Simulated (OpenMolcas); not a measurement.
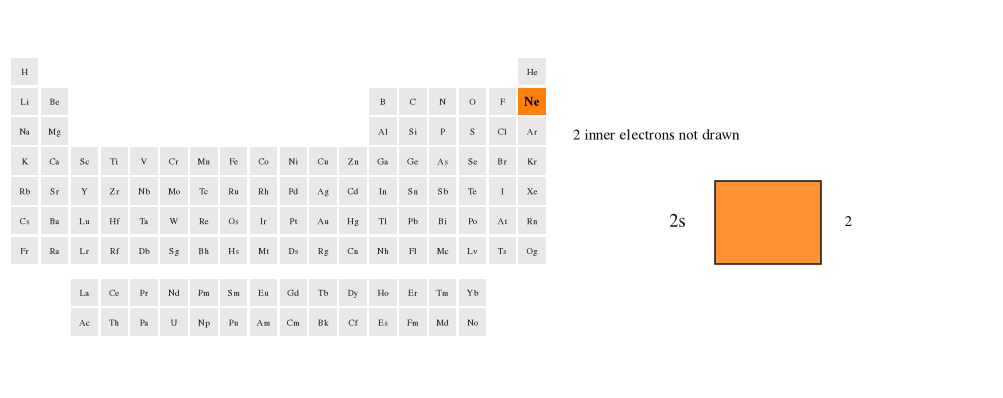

Figure 1. Left, the place of neon in the periodic table; right, the outer shells of the leading configuration of the lowest level: a box for each of the 2l + 1 orbitals, shaded by the share of the shell that is filled, with the electron count at the right.

# Multiconfigurational calculation, with input and output: Ne⁶⁺

- system: Ne⁶⁺.
- method: state-averaged SS-CASPT2, IPEA shift 0, imaginary shift 0.5 hartree, closed shells 1s correlated, active space 2 electrons in the shells 2s 2p, basis ANO-RCC-VQZP, DKH4 scalar Hamiltonian, spin-orbit coupling by RASSI with atomic mean-field integrals (OpenMolcas)

### Summary

```tsv
quantity	value
outcome	converged
lowest level	2s² ¹S₀
first excited level	2s 2p ³P°₀, 111,414 cm⁻¹
energy of the lowest spin-free term	−110.38459 hartree
energy of the lowest spin-orbit level	−110.38459 hartree
CASPT2 correlation energy	−0.0142 hartree
largest spread among components of a term	0.0 cm⁻¹
lowest reference weight	0.999
hardware	1 thread of Arm Neoverse V1, 24 GiB of memory available, shared host
wall time	0.83 s
```

### Remarks

The run is of multi-state type; this report uses its single-state energies. Limits: only configurations of the active space are included.

### The input
```
&GATEWAY
Coord
1

Ne 0.0 0.0 0.0
Basis=ANO-RCC-VQZP
Group=XYZ
NoMove
AngMom=0.0 0.0 0.0
AMFI
&SEWARD
Relativistic=R04O02
&RASSCF
FileOrb=start.orb
Symmetry=1
Spin=1
nActEl=2 0 0
Inactive=1 0
Ras2=1 3
CIRoot=1 1 1
SDav=7
CIMx=300
Iter=120 100
PrWF=0.3
OrbListing=Nothing
MaxOrb=0
Atom
>>> COPY $Project.JobIph JOB001
&RASSCF
FileOrb=start.orb
Symmetry=2
Spin=3
nActEl=2 0 0
Inactive=1 0
Ras2=1 3
CIRoot=3 3 1
SDav=3
CIMx=300
Iter=120 100
PrWF=0.3
OrbListing=Nothing
MaxOrb=0
Atom
>>> COPY $Project.JobIph JOB002
&RASSI
NrOfJobIphs=2 1 3
1
1 2 3
IphNames
JOB001
JOB002
EJob
SpinOrbit
DIPRint=1.0
SOCoupling=1000.0
Subsets=2
MEES
Property=10
'ANGMOM' 1 'ANGMOM' 2 'ANGMOM' 3 'MLTPL  1' 1 'MLTPL  1' 2 'MLTPL  1' 3
'AMFI' 1 'AMFI' 2 'AMFI' 3 'MLTPL  2' 6
SOProperty=3
'ANGMOM' 1 'ANGMOM' 2 'ANGMOM' 3
>>> COPY JOB001 $Project.JobIph
&CASPT2
Multistate=1 1
Frozen=0 0
IPEA=0.0
Imaginary=0.5
MaxIter=60
WThr=0.0 0.3 0.05
PrWF=0.5
NoMix
>>> COPY JOB002 $Project.JobIph
&CASPT2
Multistate=3 1 2 3
Frozen=0 0
IPEA=0.0
Imaginary=0.5
MaxIter=60
WThr=0.0 0.3 0.05
PrWF=0.5
NoMix
```

The file start.orb holds starting orbitals from an earlier step. A driver script formed the levels outside the program, from RASSI's spin-orbit matrix and the CASPT2 energies (for multi-state variants, the effective Hamiltonian), averaged over the components of each term or state. The log and the time are those of the CASPT2 step.

Command:
```bash
OMP_NUM_THREADS=1 MOLCAS_MEM=2252 MOLCAS_PROJECT=a pymolcas a.inp > a.log  # once for each step of the input, in one work folder
```

### Output (extracts)
```
--- CASPT2 ---
Orbital specifications:
      -----------------------

      Symmetry species                           1   2
                                                ag  au
      Frozen orbitals                            0   0
      Inactive orbitals                          1   0
      Active orbitals                            1   3
      Secondary orbitals                        27  23
      Deleted orbitals                           0   0
      Number of basis functions                 29  26
Type of calculation                        SS-CASPT2
      Fock operator                              state-specific
      IPEA shift                                 0.00
      Real shift                                 0.00
      Imaginary shift                            0.50
      The input orbitals will be transformed to quasi-canonical
Reference energy:        -110.3704071166
      E2 (Non-variational):      -0.0141837755
      Shift correction:          -0.0000036154
      E2 (Variational):          -0.0141873909
      Total energy:            -110.3845945074
      Residual norm:              0.0000006985
      Reference weight:           0.99967
      Contributions to the CASPT2 correlation energy
      Active & Virtual Only:         -0.0030343477
      One Inactive Excited:          -0.0034159038
      Two Inactive Excited:          -0.0077335240
::    CASPT2 Root  1     Total energy:   -110.38459451
--- CASPT2 ---
Orbital specifications:
      -----------------------

      Symmetry species                           1   2
                                                ag  au
      Frozen orbitals                            0   0
      Inactive orbitals                          1   0
      Active orbitals                            1   3
      Secondary orbitals                        27  23
      Deleted orbitals                           0   0
      Number of basis functions                 29  26
Type of calculation                        MS-CASPT2
      Fock operator                              state-specific
      IPEA shift                                 0.00
      Real shift                                 0.00
      Imaginary shift                            0.50
      The input orbitals will be transformed to quasi-canonical
Reference energy:        -109.8505139102
      E2 (Non-variational):      -0.0220604669
      Shift correction:          -0.0000280905
      E2 (Variational):          -0.0220885574
      Total energy:            -109.8726024677
      Residual norm:              0.0000000882
      Reference weight:           0.99898
      Contributions to the CASPT2 correlation energy
      Active & Virtual Only:         -0.0073910509
      One Inactive Excited:          -0.0064018798
      Two Inactive Excited:          -0.0082675362
Reference energy:        -109.8505139102
      E2 (Non-variational):      -0.0220604669
      Shift correction:          -0.0000280905
      E2 (Variational):          -0.0220885574
      Total energy:            -109.8726024677
      Residual norm:              0.0000000882
      Reference weight:           0.99898
      Contributions to the CASPT2 correlation energy
      Active & Virtual Only:         -0.0073910509
      One Inactive Excited:          -0.0064018798
      Two Inactive Excited:          -0.0082675362
::    CASPT2 Root  1     Total energy:   -109.87260247
::    CASPT2 Root  2     Total energy:   -109.87260247
::    CASPT2 Root  3     Total energy:   -109.87260247
::    MS-CASPT2 Root  1     Total energy:   -109.87260247
::    MS-CASPT2 Root  2     Total energy:   -109.87260247
::    MS-CASPT2 Root  3     Total energy:   -109.87260247
```

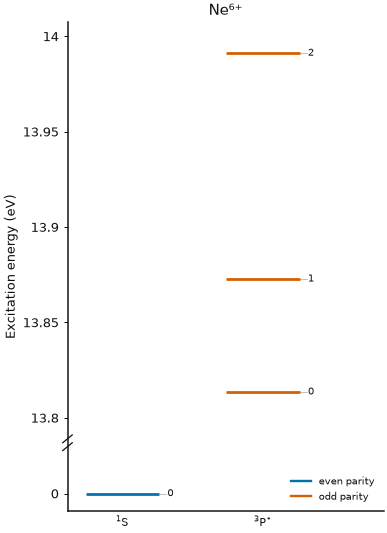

Figure 2. Level diagram of Ne⁶⁺ (neon, Z = 10). The lowest level is 2s² ¹S₀. The first excited level, 2s 2p ³P°₀, lies at 13.8 eV. It is also the lowest level of opposite parity. The leading LS term holds 100 % of a level on average.

```csv
Configuration,Level,E (eV),Landé g
2s²,¹S₀,0,–
2s 2p,³P°₀,13.81,–
2s 2p,³P°₁,13.87,1.501
2s 2p,³P°₂,13.99,1.501
```
